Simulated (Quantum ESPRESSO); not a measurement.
# How the atoms of CaH₂O₂ vibrate

Portlandite (CaH₂O₂) in the trigonal space group P3̄m1. Drawn is one of the zone-centre modes. The arrows give direction and relative size of each atom's displacement. Modes computed with LDA in Quantum ESPRESSO, at the computed lattice constants.

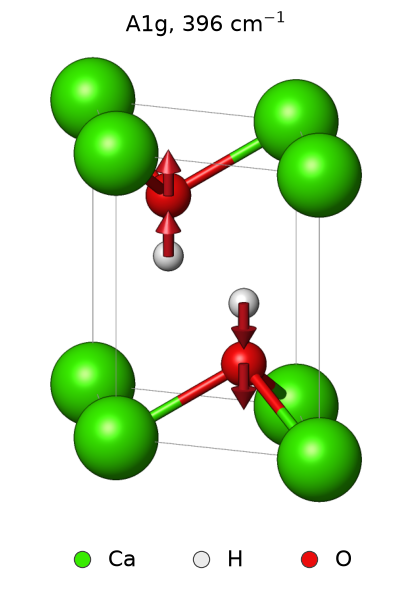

The A1g mode at 396 cm⁻¹: the Ca atom stays at rest and the H atoms and the O atoms move. It absorbs no infrared light.

Measured cost of this study's runs, whether or not they are used above (LDA, CaH2O2, 5 atoms, k-mesh 6×6×4, cutoff 50 Ry), on shared hosts:

| program | run | hardware | wall time |
| --- | --- | --- | --- |
| Quantum ESPRESSO's pw.x | SCF | 4 MPI ranks of Arm Neoverse V1 | 6.8 s |
| Quantum ESPRESSO's ph.x | phonons by linear response | 4 MPI ranks of Arm Neoverse V1 | 2.7 min |
| Quantum ESPRESSO's dynmat.x | zone-centre modes, IR and Raman | 1 thread of Arm Neoverse V1 | 0.47 s |

Each time is that of one step. Some steps read the files of earlier runs, which need not all be listed here.

[This study's Quantum ESPRESSO runs used version 7.5.]
